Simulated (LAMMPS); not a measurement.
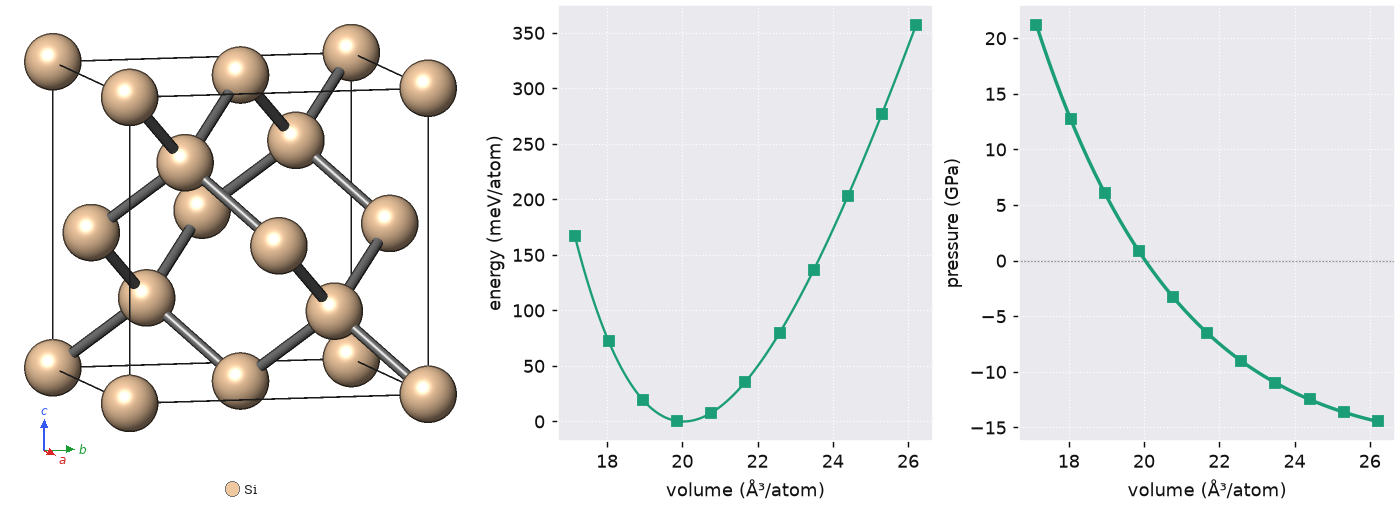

The picture above shows the energy and pressure against volume for Si, space group Fd-3m (No. 227). The conventional cell is drawn beside the plot.

Cell as given: a = 3.849 Å, b = 3.849 Å, c = 3.849 Å, α = 60.00°, β = 60.00°, γ = 60.00°; 2 atoms.

Method: interatomic potential or force field; energies at scaled volumes of the given cell, shape and fractions fixed unless a setting frees them, counted from the fit's minimum, third-order Birch-Murnaghan fit (LAMMPS 22 Jul 2025 update 4).

method Tersoff; potentials SiC.tersoff.zbl.

**Give the fitted equation-of-state parameters.**

A third-order Birch–Murnaghan fit gives V0 = 20.03 Å³/atom, B0 = 97.4 GPa and B′ = 4.4.

**Read off the course of the pressure.**

It falls from 21.21 GPa at volume 17.14 Å³/atom to −14.46 GPa at 26.21 Å³/atom, and changes sign near 20.05 Å³/atom.

The LAMMPS run behind this took 0.11 s of wall time on one thread of Arm Neoverse V2. The command was `lmp -in in.lammps -log none -nocite`. The host was shared with other jobs.
